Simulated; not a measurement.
## Molecular dynamics, with input and output: CH$_{5}$SSn

CH$_{5}$SSn, multiplicity 2, SMILES [CH3][SnH][SH], computed with UKS BLYP/def2-SVP.

The geometry comes from this level: PBE0-D4/def2-TZVP. Figures and captions count atoms from 1; the log counts them from 0 in places.

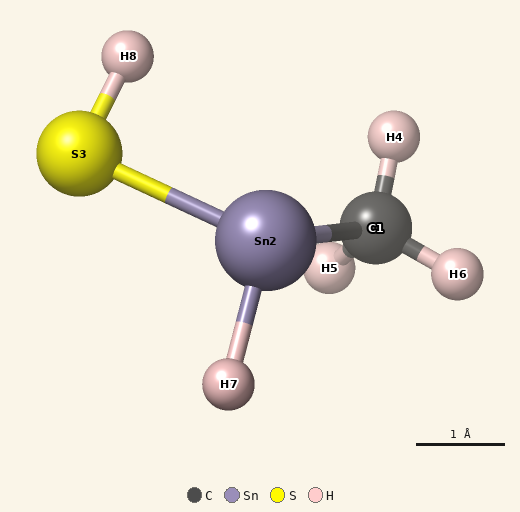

*The structure as given in the input (ball-and-stick view, seen at a tilt; atoms are numbered from 1 in the order of the input). Sticks mark near contacts.*

Bond lengths as drawn: C–H 1.09 Å, C–Sn 2.16 Å, H–S 1.34 Å, H–Sn 1.73 Å and S–Sn 2.42 Å.

**Input file**
```yaml
crystal:
  periodic: [false, false, false]
  atoms:
    - {symbol: C, position_ang: [-0.719276, 0.879890, -0.461587]}
    - {symbol: Sn, position_ang: [1.192822, -0.087183, -0.164169]}
    - {symbol: S, position_ang: [0.858427, -1.894172, 1.413768]}
    - {symbol: H, position_ang: [-1.045325, 1.349667, 0.465221]}
    - {symbol: H, position_ang: [-1.435807, 0.113499, -0.760904]}
    - {symbol: H, position_ang: [-0.629773, 1.633323, -1.244039]}
    - {symbol: H, position_ang: [1.671737, -0.930301, -1.596880]}
    - {symbol: H, position_ang: [0.199295, -1.121825, 2.292790]}
basis:
  gaussian: {orbitals: def2-SVP}
magnetization: {spin_polarized: true, initial_magnetization: 1}
hamiltonian: {xc: {name: BLYP}}
md: {timestep: 1 fs, n_steps: 50, ensemble: nvt_langevin, temperature: 1000, initial_velocities: maxwell_boltzmann, friction: 0.01, seed: 714}
```

Run as:
```bash
dft run in.yaml --threads 4 --pin off --events-out ev --progress --plain --max-ram 10444MiB
```

**The program's output**
```
Functional definition: BLYP
  name "BLYP"
  cite "Becke, Phys. Rev. A 38, 3098 (1988) doi:10.1103/PhysRevA.38.3098"
  cite "Lee, Yang & Parr, Phys. Rev. B 37, 785 (1988) doi:10.1103/PhysRevB.37.785"
  parameter beta = 0.0042
  parameter a = 0.04918
  parameter b = 0.132
  parameter c = 0.2533
  parameter d = 0.349
  exchange = b88_x(beta = beta)
  correlation = lyp_c(a = a, b = b, c = c, d = d)
944 factors; their error is unknown
mean field evaluation 1: about -17768.9235 eV, gradient 4.2e1 eV
mean field evaluation 2: about -17746.8143 eV, gradient 6.5e1 eV
mean field evaluation 4: about -17777.9654 eV, gradient 6.9e0 eV
mean field evaluation 8: about -17778.3050 eV, gradient 1.7e-1 eV
mean field evaluation 16: about -17778.2735 eV, gradient 1.4e-4 eV
mean field -17778.27350260 eV, -653.3395006740 hartree, gradient 1.3e-5 eV, S^2 0.751103; 0 other end points of the search recorded, 0 dependent functions left out
the calculation of the forces begins
reference -17778.27381826 eV, -653.3395122742 hartree; 25, 24 occupied and 58, 59 virtual orbitals, 944 factors
md step     0: t =     0.00 fs  T =   875.0 K  F+E_penalty+E_count = -17778.27350260 eV  E_kin = 0.904820 eV  (30 SCF iters)
these checks for a lower state are left out or cut short: starts, cluster_reference, orbital_swaps, neighbouring_geometries, increment
944 factors; their error is unknown
mean field -17778.00446807 eV, -653.3296138375 hartree, gradient 1.9e-5 eV, S^2 0.751117; 0 other end points of the search recorded, 0 dependent functions left out
the calculation of the forces begins
reference -17778.00478363 eV, -653.3296254339 hartree; 25, 24 occupied and 58, 59 virtual orbitals, 944 factors
md step     1: t =     1.00 fs  T =   531.8 K  F+E_penalty+E_count = -17778.00446807 eV  E_kin = 0.549947 eV  (30 SCF iters)
[... from here on the SCF iterations and repeated set-up lines of each step are left out, up to the last step ...]
md step     2: t =     2.00 fs  T =   320.8 K  F+E_penalty+E_count = -17777.71056532 eV  E_kin = 0.331763 eV  (30 SCF iters)
md step     3: t =     3.00 fs  T =   395.1 K  F+E_penalty+E_count = -17777.83818984 eV  E_kin = 0.408551 eV  (32 SCF iters)
md step     4: t =     4.00 fs  T =   574.8 K  F+E_penalty+E_count = -17778.06264951 eV  E_kin = 0.594362 eV  (32 SCF iters)
md step     5: t =     5.00 fs  T =   458.5 K  F+E_penalty+E_count = -17778.02834202 eV  E_kin = 0.474080 eV  (31 SCF iters)
md step     6: t =     6.00 fs  T =   265.8 K  F+E_penalty+E_count = -17777.84957437 eV  E_kin = 0.274860 eV  (32 SCF iters)
md step     7: t =     7.00 fs  T =   126.2 K  F+E_penalty+E_count = -17777.70090179 eV  E_kin = 0.130458 eV  (32 SCF iters)
md step     8: t =     8.00 fs  T =   141.9 K  F+E_penalty+E_count = -17777.68584440 eV  E_kin = 0.146730 eV  (31 SCF iters)
md step     9: t =     9.00 fs  T =   305.0 K  F+E_penalty+E_count = -17777.83299189 eV  E_kin = 0.315380 eV  (31 SCF iters)
md step    10: t =    10.00 fs  T =   531.5 K  F+E_penalty+E_count = -17778.06370505 eV  E_kin = 0.549579 eV  (32 SCF iters)
md step    11: t =    11.00 fs  T =   637.8 K  F+E_penalty+E_count = -17778.19174128 eV  E_kin = 0.659588 eV  (30 SCF iters)
md step    12: t =    12.00 fs  T =   509.3 K  F+E_penalty+E_count = -17778.08681739 eV  E_kin = 0.526648 eV  (30 SCF iters)
md step    13: t =    13.00 fs  T =   371.2 K  F+E_penalty+E_count = -17777.90309164 eV  E_kin = 0.383844 eV  (32 SCF iters)
md step    14: t =    14.00 fs  T =   435.6 K  F+E_penalty+E_count = -17777.93702468 eV  E_kin = 0.450418 eV  (31 SCF iters)
md step    15: t =    15.00 fs  T =   615.0 K  F+E_penalty+E_count = -17778.08517669 eV  E_kin = 0.635972 eV  (31 SCF iters)
md step    16: t =    16.00 fs  T =   620.7 K  F+E_penalty+E_count = -17778.03566052 eV  E_kin = 0.641904 eV  (32 SCF iters)
md step    17: t =    17.00 fs  T =   445.7 K  F+E_penalty+E_count = -17777.83884979 eV  E_kin = 0.460915 eV  (32 SCF iters)
md step    18: t =    18.00 fs  T =   273.5 K  F+E_penalty+E_count = -17777.68321892 eV  E_kin = 0.282829 eV  (33 SCF iters)
md step    19: t =    19.00 fs  T =   297.8 K  F+E_penalty+E_count = -17777.66700134 eV  E_kin = 0.307906 eV  (42 SCF iters)
md step    20: t =    20.00 fs  T =   409.7 K  F+E_penalty+E_count = -17777.78344389 eV  E_kin = 0.423678 eV  (31 SCF iters)
md step    21: t =    21.00 fs  T =   649.6 K  F+E_penalty+E_count = -17777.97197081 eV  E_kin = 0.671733 eV  (32 SCF iters)
md step    22: t =    22.00 fs  T =   735.4 K  F+E_penalty+E_count = -17778.10878473 eV  E_kin = 0.760433 eV  (32 SCF iters)
md step    23: t =    23.00 fs  T =   696.6 K  F+E_penalty+E_count = -17778.05729742 eV  E_kin = 0.720304 eV  (32 SCF iters)
md step    24: t =    24.00 fs  T =   565.7 K  F+E_penalty+E_count = -17777.91255306 eV  E_kin = 0.584974 eV  (32 SCF iters)
md step    25: t =    25.00 fs  T =   685.1 K  F+E_penalty+E_count = -17778.01757949 eV  E_kin = 0.708489 eV  (30 SCF iters)
md step    26: t =    26.00 fs  T =   915.0 K  F+E_penalty+E_count = -17778.24528100 eV  E_kin = 0.946149 eV  (30 SCF iters)
md step    27: t =    27.00 fs  T =   902.1 K  F+E_penalty+E_count = -17778.22244416 eV  E_kin = 0.932869 eV  (30 SCF iters)
md step    28: t =    28.00 fs  T =   717.9 K  F+E_penalty+E_count = -17778.00141685 eV  E_kin = 0.742316 eV  (31 SCF iters)
md step    29: t =    29.00 fs  T =   508.8 K  F+E_penalty+E_count = -17777.79697890 eV  E_kin = 0.526161 eV  (32 SCF iters)
md step    30: t =    30.00 fs  T =   483.3 K  F+E_penalty+E_count = -17777.75060773 eV  E_kin = 0.499811 eV  (32 SCF iters)
md step    31: t =    31.00 fs  T =   617.5 K  F+E_penalty+E_count = -17777.85506846 eV  E_kin = 0.638584 eV  (31 SCF iters)
md step    32: t =    32.00 fs  T =   868.7 K  F+E_penalty+E_count = -17778.01577865 eV  E_kin = 0.898258 eV  (31 SCF iters)
md step    33: t =    33.00 fs  T =   994.6 K  F+E_penalty+E_count = -17778.08548885 eV  E_kin = 1.028461 eV  (31 SCF iters)
md step    34: t =    34.00 fs  T =   843.3 K  F+E_penalty+E_count = -17777.96578655 eV  E_kin = 0.871989 eV  (31 SCF iters)
md step    35: t =    35.00 fs  T =   625.4 K  F+E_penalty+E_count = -17777.79281322 eV  E_kin = 0.646707 eV  (32 SCF iters)
md step    36: t =    36.00 fs  T =   731.3 K  F+E_penalty+E_count = -17777.85866929 eV  E_kin = 0.756184 eV  (31 SCF iters)
md step    37: t =    37.00 fs  T =   865.9 K  F+E_penalty+E_count = -17778.06442187 eV  E_kin = 0.895378 eV  (33 SCF iters)
md step    38: t =    38.00 fs  T =   889.6 K  F+E_penalty+E_count = -17778.10269047 eV  E_kin = 0.919908 eV  (32 SCF iters)
md step    39: t =    39.00 fs  T =   735.5 K  F+E_penalty+E_count = -17777.95048611 eV  E_kin = 0.760553 eV  (33 SCF iters)
md step    40: t =    40.00 fs  T =   513.2 K  F+E_penalty+E_count = -17777.74589109 eV  E_kin = 0.530662 eV  (33 SCF iters)
md step    41: t =    41.00 fs  T =   374.4 K  F+E_penalty+E_count = -17777.62146769 eV  E_kin = 0.387108 eV  (32 SCF iters)
md step    42: t =    42.00 fs  T =   447.9 K  F+E_penalty+E_count = -17777.69314895 eV  E_kin = 0.463216 eV  (32 SCF iters)
md step    43: t =    43.00 fs  T =   677.9 K  F+E_penalty+E_count = -17777.91619922 eV  E_kin = 0.700987 eV  (32 SCF iters)
md step    44: t =    44.00 fs  T =   882.0 K  F+E_penalty+E_count = -17778.05987317 eV  E_kin = 0.912034 eV  (32 SCF iters)
md step    45: t =    45.00 fs  T =   822.6 K  F+E_penalty+E_count = -17777.98166957 eV  E_kin = 0.850633 eV  (32 SCF iters)
md step    46: t =    46.00 fs  T =   722.7 K  F+E_penalty+E_count = -17777.86379629 eV  E_kin = 0.747343 eV  (43 SCF iters)
md step    47: t =    47.00 fs  T =   838.5 K  F+E_penalty+E_count = -17777.90995027 eV  E_kin = 0.867050 eV  (32 SCF iters)
md step    48: t =    48.00 fs  T =   954.8 K  F+E_penalty+E_count = -17777.97545493 eV  E_kin = 0.987380 eV  (33 SCF iters)
md step    49: t =    49.00 fs  T =   862.2 K  F+E_penalty+E_count = -17777.92528555 eV  E_kin = 0.891624 eV  (33 SCF iters)
these checks for a lower state are left out or cut short: starts, cluster_reference, orbital_swaps, neighbouring_geometries, increment
944 factors; their error is unknown
mean field evaluation 416: about -17777.8205 eV, gradient 8.5e-2 eV
mean field -17777.82051725 eV, -653.3228537693 hartree, gradient 1.8e-5 eV, S^2 0.753011; 0 other end points of the search recorded, 0 dependent functions left out
the calculation of the forces begins
reference -17777.82083051 eV, -653.3228652816 hartree; 25, 24 occupied and 58, 59 virtual orbitals, 944 factors
944 factors; their error is unknown
mean field -17777.82051725 eV, -653.3228537693 hartree, gradient 1.8e-5 eV, S^2 0.753011; 2 other end points of the search recorded, 0 dependent functions left out
the calculation of the forces begins
reference -17777.82083051 eV, -653.3228652816 hartree; 25, 24 occupied and 58, 59 virtual orbitals, 944 factors
md step    50: t =    50.00 fs  T =   787.0 K  F+E_penalty+E_count = -17777.82051725 eV  E_kin = 0.813806 eV  (43 SCF iters)
```

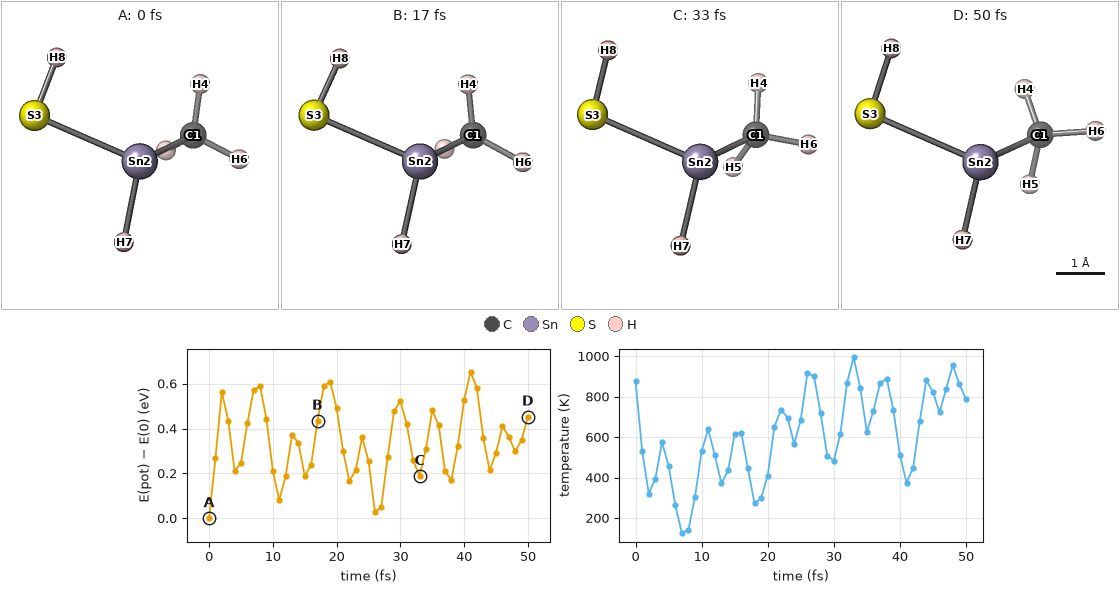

*Frames of the molecular dynamics (ball-and-stick, seen at a tilt) above the curves, on which the letters mark them.*

The trajectory kept here has 51 frames over 50 fs. The temperature starts at 875 K, ranges from 126 to 995 K and averages 741 K over the second half. The potential energy ends 0.453 eV above its first value. After an unweighted best fit of the last frame on the first, the root-mean-square displacement is 0.55 Å, and H5 has moved furthest (0.93 Å).

```
Total energy: -17777.82083051 eV, -653.3228652816 hartree
Atom 0 at    -0.927262     1.164065    -0.266986 Å, force     1.195074     1.474926    -2.304158 eV/Å
Atom 1 at     1.198355     0.025364    -0.222878 Å, force    -0.881825     0.227941     0.055314 eV/Å
Atom 2 at     0.975705    -1.957345     1.357159 Å, force     0.151314     1.235392     1.470838 eV/Å
Atom 3 at    -1.429339     1.055376     0.693008 Å, force    -0.535057    -0.553110     0.143203 eV/Å
Atom 4 at    -1.245647     0.622152    -1.261521 Å, force    -0.055962     0.741243     1.975048 eV/Å
Atom 5 at    -0.809934     2.321338    -0.483473 Å, force    -0.025337    -1.926627     0.284503 eV/Å
Atom 6 at     0.856736    -0.830837    -1.750210 Å, force     0.259171    -0.132784    -0.013121 eV/Å
Atom 7 at     1.034428    -1.137633     2.579752 Å, force    -0.107377    -1.066981    -1.611626 eV/Å
Dipole moment:    -0.030038     0.401072     0.054196 e Å
```

**Trajectory as extended XYZ (Å, eV, eV/Å), 12 of the 51 frames kept, from step=0 to step=50**
```
8
Properties=species:S:1:pos:R:3:forces:R:3 step=0 time_fs=0.0 energy=-17778.27350 temperature=875.0
C    -0.7193    0.8799   -0.4616   -0.2298   0.0615  -0.0720
Sn    1.1928   -0.0872   -0.1642    0.8153   0.6166  -0.0396
S     0.8584   -1.8942    1.4138    0.1487  -1.0052   0.2017
H    -1.0453    1.3497    0.4652   -0.1770   0.2524   0.4717
H    -1.4358    0.1135   -0.7609   -0.3908  -0.3638  -0.1609
H    -0.6298    1.6333   -1.2440    0.0414   0.3910  -0.3986
H     1.6717   -0.9303   -1.5969    0.0663  -0.2545  -0.3768
H     0.1993   -1.1218    2.2928   -0.2742   0.3020   0.3745
8
Properties=species:S:1:pos:R:3:forces:R:3 step=5 time_fs=5.0 energy=-17778.02834 temperature=458.5
C    -0.7100    0.8467   -0.4304   -2.5693   2.1199  -1.2645
Sn    1.1919   -0.0866   -0.1675    1.1304   0.2233  -0.7920
S     0.8712   -1.8867    1.4123    0.1405  -1.0265   0.2762
H    -1.1202    1.4574    0.4229    0.3119  -0.9080   0.2672
H    -1.5501    0.1674   -0.8215    0.9120   0.4068   0.5323
H    -0.7155    1.7431   -1.1679    0.5516  -1.2508   0.2523
H     1.7029   -0.9356   -1.6891   -0.2211   0.1712   0.3816
H     0.2778   -1.0785    2.3086   -0.2561   0.2642   0.3469
8
Properties=species:S:1:pos:R:3:forces:R:3 step=9 time_fs=9.0 energy=-17777.83299 temperature=305.0
C    -0.7084    0.8422   -0.4166   -2.7863   1.7572  -2.8382
Sn    1.1941   -0.0842   -0.1685    1.1690   0.1117  -0.8441
S     0.8827   -1.8852    1.4086   -0.6933   0.1866   1.6873
H    -1.0937    1.3825    0.4540    0.0257  -0.1568   0.7680
H    -1.6084    0.1551   -0.8052    1.7676   0.9985   0.6438
H    -0.6605    1.7844   -1.1946    0.1494  -2.1068   1.2151
H     1.7103   -0.9454   -1.6835   -0.2214   0.1927   0.3817
H     0.2879   -1.0026    2.3844    0.5893  -0.9831  -1.0136
8
Properties=species:S:1:pos:R:3:forces:R:3 step=14 time_fs=14.0 energy=-17777.93702 temperature=435.6
C    -0.7326    0.8745   -0.4367    0.1454  -1.0974   4.2897
Sn    1.1976   -0.0708   -0.1703    0.9067  -0.0367  -0.5462
S     0.8864   -1.8846    1.4132    0.2178  -0.9923   0.0532
H    -1.0345    1.2180    0.6030    0.3866   0.3614  -0.9062
H    -1.4944    0.2075   -0.6871   -1.5203  -1.7258  -1.0545
H    -0.5521    1.5936   -1.1239    0.2481   3.0952  -2.4715
H     1.6943   -0.9522   -1.6343   -0.0658   0.0363   0.0452
H     0.4258   -1.0203    2.3223   -0.3185   0.3592   0.5903
8
Properties=species:S:1:pos:R:3:forces:R:3 step=18 time_fs=18.0 energy=-17777.68322 temperature=273.5
C    -0.7426    0.9040   -0.4198   -0.4112  -0.3606  -3.1051
Sn    1.2020   -0.0575   -0.1716    0.8516  -0.1344  -0.5095
S     0.8961   -1.8886    1.4180    0.2079  -0.8987  -0.1179
H    -0.9724    1.1149    0.6058   -0.3571   1.3560   0.8590
H    -1.5491    0.0779   -0.7003    1.4534   1.5463  -0.1870
H    -0.4603    1.7757   -1.2705   -1.4265  -1.9134   2.4081
H     1.6684   -0.9479   -1.6311   -0.0240   0.0037  -0.0301
H     0.5333   -1.0063    2.3497   -0.2941   0.4010   0.6825
8
Properties=species:S:1:pos:R:3:forces:R:3 step=23 time_fs=23.0 energy=-17778.05730 temperature=696.6
C    -0.7699    0.9361   -0.4363    0.9095  -0.5410   3.1823
Sn    1.2061   -0.0422   -0.1744    0.4371   0.3051  -0.1369
S     0.9113   -1.8909    1.4144   -0.2997   0.6863   1.6281
H    -1.0012    1.1898    0.6479   -0.1291   0.2166  -1.1398
H    -1.4117    0.1765   -0.7870   -1.2237  -1.1955  -0.7528
H    -0.6028    1.7353   -1.0889   -0.0100   1.8452  -1.2119
H     1.6003   -0.9259   -1.6198    0.0739  -0.2262  -0.3246
H     0.6430   -0.9873    2.5207    0.2420  -1.0905  -1.2444
8
Properties=species:S:1:pos:R:3:forces:R:3 step=27 time_fs=27.0 energy=-17778.22244 temperature=902.1
C    -0.7854    0.9507   -0.4091    0.0891   0.9410  -1.1785
Sn    1.2100   -0.0275   -0.1767    0.3006   0.3899  -0.2333
S     0.9246   -1.8903    1.4167    0.1096  -0.7034  -0.2987
H    -1.0932    1.3082    0.5812   -0.5087  -0.5389   0.3199
H    -1.3811    0.1665   -0.9506   -0.0963   0.4415   0.6967
H    -0.7798    1.9050   -1.0325    0.3200  -0.8989   0.1960
H     1.5739   -0.9355   -1.6469   -0.0564  -0.0371  -0.0710
H     0.7791   -1.0816    2.4717   -0.1579   0.4060   0.5690
8
Properties=species:S:1:pos:R:3:forces:R:3 step=32 time_fs=32.0 energy=-17778.01578 temperature=868.7
C    -0.8074    0.9908   -0.3691   -0.8745   2.2718  -1.1344
Sn    1.2146   -0.0115   -0.1831    0.0387   0.4381  -0.2251
S     0.9360   -1.8927    1.4077    0.0465  -0.2305   0.3835
H    -1.3407    1.3434    0.5631    0.3530  -1.1243  -0.2006
H    -1.3317    0.2211   -1.0053   -0.1384   0.4312   0.6688
H    -0.8953    2.0311   -0.9564    0.8062  -1.9198   0.5152
H     1.4966   -0.9385   -1.7108   -0.1721   0.1690   0.2823
H     0.8667   -1.1498    2.5639   -0.0595  -0.0356  -0.2898
8
Properties=species:S:1:pos:R:3:forces:R:3 step=36 time_fs=36.0 energy=-17777.85867 temperature=731.3
C    -0.8370    1.0579   -0.3374    0.1840  -2.3324   2.7888
Sn    1.2160   -0.0011   -0.1873   -0.3408   0.4979  -0.2083
S     0.9505   -1.8996    1.3975   -0.0016   0.2482   1.4801
H    -1.5069    1.2093    0.5399    0.6259  -0.2985   0.3209
H    -1.3006    0.3148   -0.9310   -0.8531  -1.2983  -1.1465
H    -0.8543    1.9364   -0.8364    0.4856   3.5198  -2.1760
H     1.3605   -0.9090   -1.7736   -0.1139   0.1918   0.4812
H     0.8936   -1.2178    2.6745    0.0138  -0.5286  -1.5402
8
Properties=species:S:1:pos:R:3:forces:R:3 step=41 time_fs=41.0 energy=-17777.62147 temperature=374.4
C    -0.8759    1.1134   -0.2960   -0.3380   0.0804  -2.4959
Sn    1.2134    0.0119   -0.1967   -0.7178   0.3587  -0.2070
S     0.9661   -1.9104    1.3957    0.0688  -1.7736  -2.6867
H    -1.5773    0.9992    0.5681    0.6526   0.8854   0.1225
H    -1.3388    0.3026   -0.9954    0.7130   1.1458   0.3680
H    -0.7872    2.1783   -0.9313   -0.4202  -2.4812   1.9073
H     1.1535   -0.8806   -1.7965    0.0862   0.1439   0.4694
H     0.9628   -1.3259    2.5215   -0.0447   1.6406   2.5224
8
Properties=species:S:1:pos:R:3:forces:R:3 step=45 time_fs=45.0 energy=-17777.98167 temperature=822.6
C    -0.9123    1.1477   -0.2906    0.7823  -2.5145   1.5853
Sn    1.2082    0.0179   -0.2061   -0.7874   0.4505   0.1509
S     0.9744   -1.9277    1.3828    0.0853   0.1592   0.4233
H    -1.5304    0.9698    0.6081    0.2777   0.6054   0.1429
H    -1.2600    0.4791   -1.0372   -0.6375  -1.1345  -1.2534
H    -0.8076    2.0774   -0.7347    0.1981   2.6978  -0.4957
H     1.0361   -0.8560   -1.7500    0.1391  -0.1084   0.0367
H     1.0212   -1.2296    2.5860   -0.0576  -0.1555  -0.5899
8
Properties=species:S:1:pos:R:3:forces:R:3 step=50 time_fs=50.0 energy=-17777.82052 temperature=787.0
C    -0.9273    1.1641   -0.2670    1.1951   1.4749  -2.3042
Sn    1.1984    0.0254   -0.2229   -0.8818   0.2279   0.0553
S     0.9757   -1.9573    1.3572    0.1513   1.2354   1.4708
H    -1.4293    1.0554    0.6930   -0.5351  -0.5531   0.1432
H    -1.2456    0.6222   -1.2615   -0.0560   0.7412   1.9750
H    -0.8099    2.3213   -0.4835   -0.0253  -1.9266   0.2845
H     0.8567   -0.8308   -1.7502    0.2592  -0.1328  -0.0131
H     1.0344   -1.1376    2.5798   -0.1074  -1.0670  -1.6116
```

**Results in brief**

| quantity | value |
| --- | --- |
| outcome | finished |
| mean temperature over the second half | 741 K |
| trajectory | 50 steps, 50 fs |
| ensemble | nvt_langevin |
| temperature in the input | 1000 K |
| time step | 1 fs |
| potential energy (last step) | −17777.8208 eV |
| ⟨S²⟩ (last step) | 0.753 |
| SCF solution under orbital rotations (last step) | stable |
| largest force (length of the vector) (last step) | 2.985 eV/Å |
| dipole moment (last step) | 1.95 D |
| hardware | 4 threads of Arm Neoverse V2, 23 GiB of memory available, shared host |
| wall time | 44 s (CPU time 2.7 min) |
| peak memory | 0.39 GiB |

**Remarks**

So short a trajectory is not equilibrated. The logged temperature at the start can lie below the typed one, since it is counted over all degrees of freedom.
